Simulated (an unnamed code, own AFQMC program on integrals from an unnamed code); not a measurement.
# NO (doublet): quantum Monte Carlo beside coupled cluster at distance N1–O2 = 3.033 Å, cc-pVDZ

Aim: compute NO (doublet) with auxiliary-field quantum Monte Carlo on the same integrals as coupled cluster, and set the energies side by side.

Computed with the unnamed code, Gaussian basis, and an in-house AFQMC program on its integrals; all values are calculated. Level: cc-pVDZ, frozen cores.

To be run: PBE (unrestricted); r2SCAN (unrestricted); PBE0 (unrestricted); B3LYP (unrestricted); wB97M-V (unrestricted); B2PLYP (unrestricted); CCSD(T) on UHF; CCSDT(Q) on UHF; Phaseless AFQMC, CISD trial on UHF; Phaseless AFQMC, single-determinant trial on UHF; Phaseless AFQMC, CISD trial on ROHF; Phaseless AFQMC, single-determinant trial on ROHF; Phaseless AFQMC, CISD trial on ROHF.

7 further runs of the same task are left out: 1 for a known fault of the program, 6 that didn't finish.

**1. The system**

The geometry derives from a PBE0/def2-TZVP stationary point (not a proven minimum). One bond is set to the value named and the two fragments are kept rigid.

2 atoms, charge 0, spin multiplicity 2.

Atoms are counted from 1 here; the program's logs count them from 0.

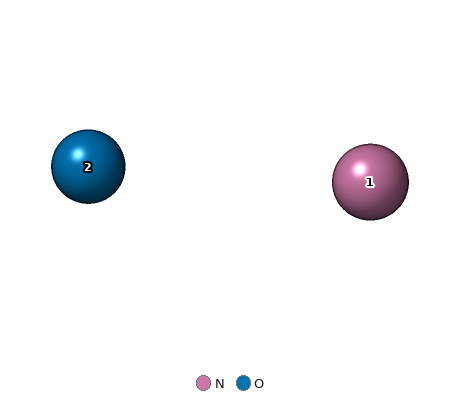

The structure; nitrogen pink, oxygen blue; atoms are numbered from 1 in the order of the file.

**2. PBE (unrestricted)**

Contents of in.yaml:

```yaml
crystal:
  periodic: [false, false, false]
  atoms:
    - {symbol: N, position_ang: [0.000000, 0.000000, 0.000000]}
    - {symbol: O, position_ang: [0.000000, 0.000000, 3.033000]}
basis:
  gaussian: {orbitals: cc-pVDZ}
magnetization: {spin_polarized: true, initial_magnetization: 1}
hamiltonian: {xc: {name: PBE}}
output: {orbitals: {seedname: orbitals}}
```

On the command line:

```
dft run in.yaml --threads 1 --pin off --events-out ev --progress --plain --max-ram 1382MiB
```

The log of the run:

```text
Functional definition: PBE
  name "PBE"
  cite "Perdew, Burke & Ernzerhof, Phys. Rev. Lett. 77, 3865 (1996) doi:10.1103/PhysRevLett.77.3865"
  parent pbe
  parameter kappa = 0.804
  parameter beta = 0.06672455060314922
  exchange = pbe_x(kappa = kappa, mu = beta*pi^2/3)
  correlation = pbe_c(beta = beta)
333 factors; their error is unknown
mean field evaluation 1: about -3471.8711 eV, gradient 7.1e1 eV
mean field evaluation 2: about -2902.0334 eV, gradient 1.4e2 eV
mean field evaluation 4: about -3468.8765 eV, gradient 7.3e1 eV
mean field evaluation 8: about -3521.1811 eV, gradient 6.1e0 eV
mean field evaluation 16: about -3523.9224 eV, gradient 2.0e-5 eV
mean field evaluation 32: about -3523.9224 eV, gradient 8.3e-5 eV
mean field evaluation 64: about -3523.9139 eV, gradient 5.2e-2 eV
mean field -3523.92243849 eV, -129.5017610139 hartree, gradient 2.9e-6 eV, S^2 2.704015; 7 other end points of the search recorded, 0 dependent functions left out
reference -3523.92244949 eV, -129.5017614185 hartree; 8, 7 occupied and 20, 21 virtual orbitals, 333 factors
Total energy: -3523.92244949 eV, -129.5017614185 hartree
```

Wall time 1.9 s (1 thread of Arm Neoverse V1, shared host).

From the report: ⟨S²⟩ of the determinant 2.704 (pure doublet: 0.75). The determinant is far from a pure spin state, so its energy mixes those of several spin states (harmless only where they are near-degenerate, as at dissociation).

**3. r2SCAN (unrestricted)**

in.yaml: that of step 2 with these lines changed.

```diff
@@ -8,3 +8,2 @@
 magnetization: {spin_polarized: true, initial_magnetization: 1}
-hamiltonian: {xc: {name: PBE}}
-output: {orbitals: {seedname: orbitals}}
+hamiltonian: {xc: {name: r2SCAN}}
```

Launched as before.

The log of the run:

```text
Functional definition: r2SCAN
  name "r2SCAN"
  cite "Furness, Kaplan, Ning, Perdew & Sun, J. Phys. Chem. Lett. 11, 8208 (2020) doi:10.1021/acs.jpclett.0c02405"
  cite "Furness, Kaplan, Ning, Perdew & Sun, J. Phys. Chem. Lett. 11, 9248 (2020) doi:10.1021/acs.jpclett.0c03077"
  parent r2scan
  parameter k0 = 0.174
  parameter k1 = 0.065
  parameter a1 = 4.9479
  exchange = r2scan_x(k0 = k0, k1 = k1, a1 = a1)
  correlation = r2scan_c
333 factors; their error is unknown
mean field evaluation 1: about -3474.3772 eV, gradient 6.8e1 eV
mean field evaluation 2: about -3004.2448 eV, gradient 2.3e2 eV
mean field evaluation 4: about -3378.7835 eV, gradient 1.1e2 eV
mean field evaluation 8: about -3522.7806 eV, gradient 5.3e0 eV
mean field evaluation 16: about -3526.6534 eV, gradient 2.7e-5 eV
mean field evaluation 32: about -3526.5656 eV, gradient 4.5e0 eV
mean field -3526.65339755 eV, -129.6021219084 hartree, gradient 3.0e-6 eV, S^2 2.731816; 1 other end points of the search recorded, 0 dependent functions left out
reference -3526.65340048 eV, -129.6021220160 hartree; 8, 7 occupied and 20, 21 virtual orbitals, 333 factors
Total energy: -3526.65340048 eV, -129.6021220160 hartree
```

Run time: 2.2 s. Hardware: 1 thread of Arm Neoverse V1, shared host.

From the report: ⟨S²⟩ of the determinant 2.732 (pure doublet: 0.75). The determinant is far from a pure spin state, so its energy mixes those of several spin states (harmless only where they are near-degenerate, as at dissociation).

**4. PBE0 (unrestricted)**

in.yaml: that of step 3 with these lines changed.

```diff
@@ -8,2 +8,3 @@
 magnetization: {spin_polarized: true, initial_magnetization: 1}
-hamiltonian: {xc: {name: r2SCAN}}
+hamiltonian: {xc: {name: PBE0}}
+output: {orbitals: {seedname: orbitals}}
```

Launched as before.

The log of the run (excerpt; [...] marks lines left out):

```text
Functional definition: PBE0
  name "PBE0"
  cite "Adamo & Barone, J. Chem. Phys. 110, 6158 (1999) doi:10.1063/1.478522"
  cite "Perdew, Burke & Ernzerhof, Phys. Rev. Lett. 77, 3865 (1996) doi:10.1103/PhysRevLett.77.3865"
  parent pbe
[...]
266 factors; integrals over basis functions are off by at most 1.4e-4 eV
[...]
mean field -3524.56657896 eV, -129.5254327397 hartree, gradient 3.1e-6 eV, S^2 2.737021; 2 other end points of the search recorded, 0 dependent functions left out
reference -3524.56658727 eV, -129.5254330452 hartree; 8, 7 occupied and 20, 21 virtual orbitals, 266 factors
Total energy: -3524.56658727 eV, -129.5254330452 hartree
```

Wall time 1.5 s (1 thread of Arm Neoverse V1, shared host).

From the report: ⟨S²⟩ of the determinant 2.737 (pure doublet: 0.75). The determinant is far from a pure spin state, so its energy mixes those of several spin states (harmless only where they are near-degenerate, as at dissociation).

**5. B3LYP (unrestricted)**

in.yaml: that of step 4 with these lines changed.

```diff
@@ -8,3 +8,2 @@
 magnetization: {spin_polarized: true, initial_magnetization: 1}
-hamiltonian: {xc: {name: PBE0}}
-output: {orbitals: {seedname: orbitals}}
+hamiltonian: {xc: {name: B3LYP}}
```

Same command.

The log of the run (excerpt; [...] marks lines left out):

```text
Functional definition: B3LYP
  name "B3LYP"
  cite "Stephens, Devlin, Chabalowski & Frisch, J. Phys. Chem. 98, 11623 (1994) doi:10.1021/j100096a001"
  cite "Becke, Phys. Rev. A 38, 3098 (1988) doi:10.1103/PhysRevA.38.3098"
  cite "Lee, Yang & Parr, Phys. Rev. B 37, 785 (1988) doi:10.1103/PhysRevB.37.785"
  cite "Vosko, Wilk & Nusair, Can. J. Phys. 58, 1200 (1980) doi:10.1139/p80-159"
[...]
266 factors; integrals over basis functions are off by at most 1.4e-4 eV
[...]
mean field -3528.21610688 eV, -129.6595504172 hartree, gradient 5.1e-6 eV, S^2 2.730950; 2 other end points of the search recorded, 0 dependent functions left out
reference -3528.21621151 eV, -129.6595542621 hartree; 8, 7 occupied and 20, 21 virtual orbitals, 266 factors
Total energy: -3528.21621151 eV, -129.6595542621 hartree
```

It took 1.4 s on 1 thread of Arm Neoverse V1, shared host.

From the report: ⟨S²⟩ of the determinant 2.731 (pure doublet: 0.75). The determinant is far from a pure spin state, so its energy mixes those of several spin states (harmless only where they are near-degenerate, as at dissociation).

**6. wB97M-V (unrestricted)**

in.yaml: that of step 5 with these lines changed.

```diff
@@ -8,2 +8,3 @@
 magnetization: {spin_polarized: true, initial_magnetization: 1}
-hamiltonian: {xc: {name: B3LYP}}
+hamiltonian: {xc: {name: wB97M-V}}
+output: {orbitals: {seedname: orbitals}}
```

Launched as before.

The log of the run (excerpt; [...] marks lines left out):

```text
Functional definition: wB97M-V
  name "wB97M-V"
  cite "Mardirossian & Head-Gordon, J. Chem. Phys. 144, 214110 (2016) doi:10.1063/1.4952647"
  cite "Becke, J. Chem. Phys. 107, 8554 (1997) doi:10.1063/1.475007"
  cite "Vydrov & Van Voorhis, J. Chem. Phys. 133, 244103 (2010) doi:10.1063/1.3521275"
  # Of w^i u^j: cxij and so on, Table III.
[...]
  gx(w, u) = 1 - cx + cx01*u + cx10*w
  gss(w, u) = css00 + css04*u^4 + css10*w + css20*w^2 + css43*w^4*u^3
  gos(w, u) = cos00 + cos10*w + (cos20 + cos21*u)*w^2 + (cos60 + cos61*u)*w^6
[...]
      + integral(e_c_pw_mod_opposite_spin*gos(b97_w_opposite, b97_u_opposite)) + vv10(b, c)
266 factors; integrals over basis functions are off by at most 1.4e-4 eV
55 factors; integrals over basis functions are off by at most 1.1e-4 eV
[...]
mean field -3527.38113703 eV, -129.6288658410 hartree, gradient 3.2e-6 eV, S^2 2.740183; 2 other end points of the search recorded, 0 dependent functions left out
reference -3527.38114963 eV, -129.6288663043 hartree; 8, 7 occupied and 20, 21 virtual orbitals, 266 factors
Total energy: -3527.38114963 eV, -129.6288663043 hartree
```

Wall time 9 s (1 thread of Arm Neoverse V1, shared host).

From the report: ⟨S²⟩ of the determinant 2.740 (pure doublet: 0.75). The determinant is far from a pure spin state, so its energy mixes those of several spin states (harmless only where they are near-degenerate, as at dissociation).

**7. B2PLYP (unrestricted)**

in.yaml: that of step 6 with these lines changed.

```diff
@@ -8,3 +8,3 @@
 magnetization: {spin_polarized: true, initial_magnetization: 1}
-hamiltonian: {xc: {name: wB97M-V}}
-output: {orbitals: {seedname: orbitals}}
+hamiltonian: {xc: {name: B2PLYP}}
+correlation: {electrons: outside_noble_gas}
```

Same command.

The log of the run (excerpt; [...] marks lines left out):

```text
Functional definition: B2PLYP
  name "B2PLYP"
  cite "Grimme, J. Chem. Phys. 124, 034108 (2006) doi:10.1063/1.2148954"
  cite "Becke, Phys. Rev. A 38, 3098 (1988) doi:10.1103/PhysRevA.38.3098"
  cite "Lee, Yang & Parr, Phys. Rev. B 37, 785 (1988) doi:10.1103/PhysRevB.37.785"
[...]
266 factors; integrals over basis functions are off by at most 1.4e-4 eV
[...]
mean field -3524.12808548 eV, -129.5093184017 hartree, gradient 5.3e-6 eV, S^2 2.746479; 1 other end points of the search recorded, 0 dependent functions left out
2 core orbitals not correlated: weight in the atoms' cores, before any rotation towards them, 1.000 or more for the frozen orbitals, at most 0.000 for the correlated occupied ones
reference -3524.12815262 eV, -129.5093208688 hartree; 6, 5 occupied and 20, 21 virtual orbitals, 266 factors
second order -5.52540764 eV of doubles, -0.00000000 eV of singles
Total energy: -3525.62001268 eV, -129.5641457148 hartree
```

Run time: 2.6 s. Hardware: 1 thread of Arm Neoverse V1, shared host.

From the report: ⟨S²⟩ of the determinant 2.746 (pure doublet: 0.75). The determinant is far from a pure spin state, so its energy mixes those of several spin states (harmless only where they are near-degenerate, as at dissociation).

**8. CCSD(T) on UHF**

in.yaml: that of step 7 with these lines changed.

```diff
@@ -8,3 +8,2 @@
 magnetization: {spin_polarized: true, initial_magnetization: 1}
-hamiltonian: {xc: {name: B2PLYP}}
-correlation: {electrons: outside_noble_gas}
+correlation: {method: ccsd_t, electrons: outside_noble_gas, hamiltonian_folder: ham}
```

The command is unchanged.

The log of the run (excerpt; [...] marks lines left out):

```text
Functional definition: HF
  name "HF"
  cite "Fock, Z. Phys. 61, 126 (1930) doi:10.1007/BF01340294"
  parent pbe
[...]
266 factors; integrals over basis functions are off by at most 1.4e-4 eV
[...]
mean field -3515.26034324 eV, -129.1834348851 hartree, gradient 2.1e-6 eV, S^2 2.754447; 25 other end points of the search recorded, 0 dependent functions left out
determinant -3515.26034324 eV, -129.1834348851 hartree, with singles and doubles -3520.81907275 eV, -129.3877144267 hartree
determinant -3515.24193475 eV, -129.1827583854 hartree, with singles and doubles -3520.79871134 eV, -129.3869661585 hartree
determinant -3513.59968483 eV, -129.1224068142 hartree, with singles and doubles -3519.87865990 eV, -129.3531548921 hartree
determinant -3513.59886791 eV, -129.1223767930 hartree, with singles and doubles -3519.87805751 eV, -129.3531327544 hartree
[...]
determinant -3512.55694779 eV, -129.0840869346 hartree, with singles and doubles -3519.07694161 eV, -129.3236922880 hartree
determinant -3508.11754335 eV, -128.9209418306 hartree, with singles and doubles -3515.15980842 eV, -129.1797402985 hartree
determinant -3515.26034324 eV, -129.1834348851 hartree, with singles and doubles -3520.81914745 eV, -129.3877171718 hartree
determinant -3515.24193475 eV, -129.1827583854 hartree, with singles and doubles -3520.79874290 eV, -129.3869673186 hartree
2 core orbitals not correlated: weight in the atoms' cores, before any rotation towards them, 1.000 or more for the frozen orbitals, at most 0.000 for the correlated occupied ones
reference -3515.26034324 eV, -129.1834348851 hartree; 6, 5 occupied and 20, 21 virtual orbitals, 266 factors
second order -4.71104924 eV of doubles, -0.00000000 eV of singles
cycle   1  -5.55880219 eV  change    2.0e-6 eV  update   3.4e-6
perturbative correction -0.03856748 eV, -0.0014173288 hartree
Total energy: -3520.85771291 eV, -129.3891344264 hartree
```

Run time: 3.6 s. Hardware: 1 thread of Arm Neoverse V1, shared host.

From the report: ⟨S²⟩ of the determinant 2.754 (pure doublet: 0.75); correlation -5.5974 eV; T1 0.004; largest double amplitude 0.05. The determinant is far from a pure spin state, so its energy mixes those of several spin states (harmless only where they are near-degenerate, as at dissociation).

This run also writes the integrals to the folder ham.

**9. CCSDT(Q) on UHF**

in.yaml: that of step 8 with these lines changed.

```diff
@@ -8,2 +8,2 @@
 magnetization: {spin_polarized: true, initial_magnetization: 1}
-correlation: {method: ccsd_t, electrons: outside_noble_gas, hamiltonian_folder: ham}
+correlation: {method: ccsdt_q, electrons: outside_noble_gas}
```

The command is unchanged.

The log of the run (excerpt; [...] marks lines left out):

```text
Functional definition: HF
  name "HF"
  cite "Fock, Z. Phys. 61, 126 (1930) doi:10.1007/BF01340294"
  parent pbe
[...]
418 factors; integrals over basis functions are off by at most 7.4e-8 eV
[...]
mean field -3515.26035852 eV, -129.1834354465 hartree, gradient 2.1e-6 eV, S^2 2.754448; 25 other end points of the search recorded, 0 dependent functions left out
determinant -3515.26035852 eV, -129.1834354465 hartree, with singles and doubles -3520.81908779 eV, -129.3877149794 hartree
determinant -3515.24193955 eV, -129.1827585617 hartree, with singles and doubles -3520.79871531 eV, -129.3869663045 hartree
determinant -3513.59970431 eV, -129.1224075298 hartree, with singles and doubles -3519.87868198 eV, -129.3531557032 hartree
determinant -3513.59888987 eV, -129.1223775998 hartree, with singles and doubles -3519.87807518 eV, -129.3531334037 hartree
[...]
determinant -3508.11755731 eV, -128.9209423435 hartree, with singles and doubles -3515.15982661 eV, -129.1797409672 hartree
determinant -3515.26035852 eV, -129.1834354465 hartree, with singles and doubles -3520.81916245 eV, -129.3877177232 hartree
determinant -3515.24193955 eV, -129.1827585617 hartree, with singles and doubles -3520.79874723 eV, -129.3869674775 hartree
2 core orbitals not correlated: weight in the atoms' cores, before any rotation towards them, 1.000 or more for the frozen orbitals, at most 0.000 for the correlated occupied ones
reference -3515.26035852 eV, -129.1834354465 hartree; 6, 5 occupied and 20, 21 virtual orbitals, 418 factors
second order -4.71105470 eV of doubles, -0.00000000 eV of singles
cycle   1  -5.38623988 eV  change   -6.8e-1 eV  update   3.9e-2
[...]
cycle  55  -5.60534808 eV  change   -1.1e-7 eV  update   7.3e-7
perturbative correction -0.00344519 eV, -0.0001266083 hartree
Total energy: -3520.86915178 eV, -129.3895547973 hartree
```

Run time: 15 s. Hardware: 1 thread of Arm Neoverse V1, shared host.

From the report: ⟨S²⟩ of the determinant 2.754 (pure doublet: 0.75); correlation -5.6088 eV; T1 0.005; largest double amplitude 0.05. The determinant is far from a pure spin state, so its energy mixes those of several spin states (harmless only where they are near-degenerate, as at dissociation).

**10. Phaseless AFQMC, CISD trial on UHF**

It reads the integrals that the CCSD(T) run on this determinant wrote.

On the command line:

```
afqmc ham --method phaseless --trial cisd --walkers 60 --populations 1 --least-time 40 --time-step 0.005 --steps-per-block 50 --equilibration-blocks 40 --max-blocks 300 --target-error 0.0008 --factor-cut 1e-05 --start spin_pure --seed 998 --release-times 0.24,0.51,0.99,1.62,2.4 --release-step 0.03 --release-every 4 --taylor-order 6
```

The log of the run:

```text
orbitals 26  electrons 6 5  factors 150 of 266
reference energy -129.18343489 Eh
CCSD correlation -0.20428228 Eh in 17 cycles, weight of the determinant in the CISD state 0.9432
energy of the start -129.384395 Eh
 block  time / (1/Eh)  mean weight  energy / Eh
     1     0.250  0.9971  -129.385444
     2     0.500  1.0007  -129.387246
     3     0.750  0.9967  -129.388553
     4     1.000  1.0006  -129.391295
     5     1.250  0.9989  -129.389765
     6     1.500  0.9997  -129.389437
     7     1.750  1.0007  -129.390155
     8     2.000  1.0008  -129.389593
     9     2.250  1.0015  -129.387422
    10     2.500  1.0005  -129.389185
    11     2.750  1.0016  -129.390431
    16     4.000  1.0005  -129.389902
    21     5.250  0.9995  -129.390242
    26     6.500  0.9954  -129.387836
    31     7.750  1.0000  -129.392716
    36     9.000  0.9981  -129.388523
    41    10.250  0.9994  -129.392150
    46    11.500  1.0030  -129.392166
    51    12.750  1.0014  -129.388902
    56    14.000  1.0000  -129.387169
    61    15.250  0.9981  -129.392312
    66    16.500  1.0019  -129.389073
    71    17.750  0.9999  -129.389854
    76    19.000  1.0020  -129.388891
    81    20.250  1.0008  -129.389586
    86    21.500  0.9995  -129.389236
    91    22.750  0.9984  -129.392919
    96    24.000  1.0009  -129.391479
   101    25.250  1.0022  -129.390913
   106    26.500  0.9991  -129.389124
   111    27.750  0.9991  -129.386562
   116    29.000  0.9996  -129.388286
   121    30.250  0.9996  -129.393673
   126    31.500  0.9980  -129.386719
   131    32.750  0.9998  -129.387932
   136    34.000  1.0006  -129.390407
   141    35.250  0.9990  -129.390928
   146    36.500  1.0010  -129.387517
   151    37.750  0.9973  -129.389673
   156    39.000  1.0000  -129.388125
   161    40.250  1.0005  -129.391780
   166    41.500  1.0041  -129.387875
   171    42.750  1.0001  -129.388705
   176    44.000  0.9980  -129.386088
   181    45.250  1.0009  -129.390952
   186    46.500  1.0014  -129.391231
   191    47.750  0.9968  -129.391004
   196    49.000  0.9998  -129.390342
blocks merged  error / Eh  count
     1  0.000128  160
     2  0.000159  80
     4  0.000181  40
     8  0.000155  20
    16  0.000074  10
released: time / (1/Eh)  energy / Eh  error  mean overlap
  0.24  -129.389960  0.000248  1.0016
  0.51  -129.389588  0.000221  1.0125
  0.99  -129.389937  0.000284  0.9977
  1.62  -129.390093  0.000373  1.0131
  2.40  -129.390308  0.000536  1.0076
energy -129.389448 +/- 0.000181 Eh
```

Energy -3520.8663 ± 0.0049 eV. Caveats: constraint bias not in the error.

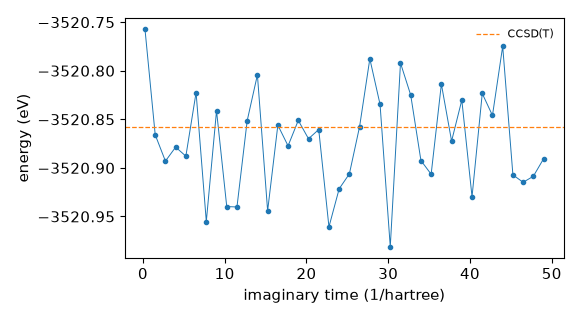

Block energies along the walk.

**11. Phaseless AFQMC, single-determinant trial on UHF**

It reads the integrals that the CCSD(T) run on this determinant wrote.

On the command line:

```
afqmc ham --method phaseless --trial hf --walkers 120 --populations 1 --least-time 40 --time-step 0.005 --steps-per-block 20 --equilibration-blocks 160 --max-blocks 600 --target-error 0.0024000000000000002 --factor-cut 1e-05 --start spin_pure --seed 9337 --taylor-order 6
```

The log of the run:

```text
orbitals 26  electrons 6 5  factors 150 of 266
reference energy -129.18343489 Eh
CCSD correlation -0.20428228 Eh in 17 cycles, weight of the determinant in the CISD state 0.9432
energy of the start -129.184401 Eh
 block  time / (1/Eh)  mean weight  energy / Eh
     1     0.100  1.0011  -129.246725
     2     0.200  1.0028  -129.284459
     3     0.300  1.0015  -129.313151
     4     0.400  1.0014  -129.342480
     5     0.500  1.0012  -129.350531
     6     0.600  1.0013  -129.377187
     7     0.700  1.0036  -129.377973
     8     0.800  1.0006  -129.380962
     9     0.900  0.9978  -129.378348
    10     1.000  1.0003  -129.381775
    15     1.500  0.9990  -129.381279
    29     2.900  0.9997  -129.412484
    43     4.300  1.0010  -129.374397
    57     5.700  0.9991  -129.397964
    71     7.100  0.9999  -129.390331
    85     8.500  0.9992  -129.366328
    99     9.900  0.9994  -129.374446
   113    11.300  1.0005  -129.390779
   127    12.700  0.9994  -129.390801
   141    14.100  1.0003  -129.377140
   155    15.500  1.0016  -129.381225
   169    16.900  0.9990  -129.386256
   183    18.300  1.0022  -129.401157
   197    19.700  1.0000  -129.389686
   211    21.100  0.9986  -129.372909
   225    22.500  1.0005  -129.372770
   239    23.900  0.9950  -129.376833
   253    25.300  0.9970  -129.361668
   267    26.700  0.9992  -129.383039
   281    28.100  1.0001  -129.412367
   295    29.500  0.9997  -129.378301
   309    30.900  0.9989  -129.392828
   323    32.300  0.9998  -129.396749
   337    33.700  1.0001  -129.359611
   351    35.100  1.0010  -129.376560
   365    36.500  1.0013  -129.380358
   379    37.900  1.0013  -129.384817
   393    39.300  1.0032  -129.384548
   407    40.700  1.0016  -129.372281
   421    42.100  1.0006  -129.369426
   435    43.500  0.9997  -129.366060
   449    44.900  0.9980  -129.392289
   463    46.300  1.0021  -129.397836
   477    47.700  1.0026  -129.402131
   491    49.100  0.9987  -129.380909
   505    50.500  1.0012  -129.399713
   519    51.900  1.0011  -129.401142
   533    53.300  0.9950  -129.395672
   547    54.700  0.9987  -129.405998
blocks merged  error / Eh  count
     1  0.000771  400
     2  0.000998  200
     4  0.001283  100
     8  0.001457  50
    16  0.001750  25
    32  0.001809  12
energy -129.391269 +/- 0.001750 Eh
```

Energy -3520.9158 ± 0.0476 eV. Caveats: constraint bias not in the error.

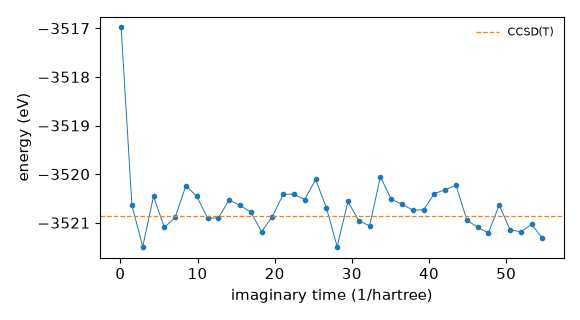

Block energies along the walk.

(Part 1 of 2 ends here.)
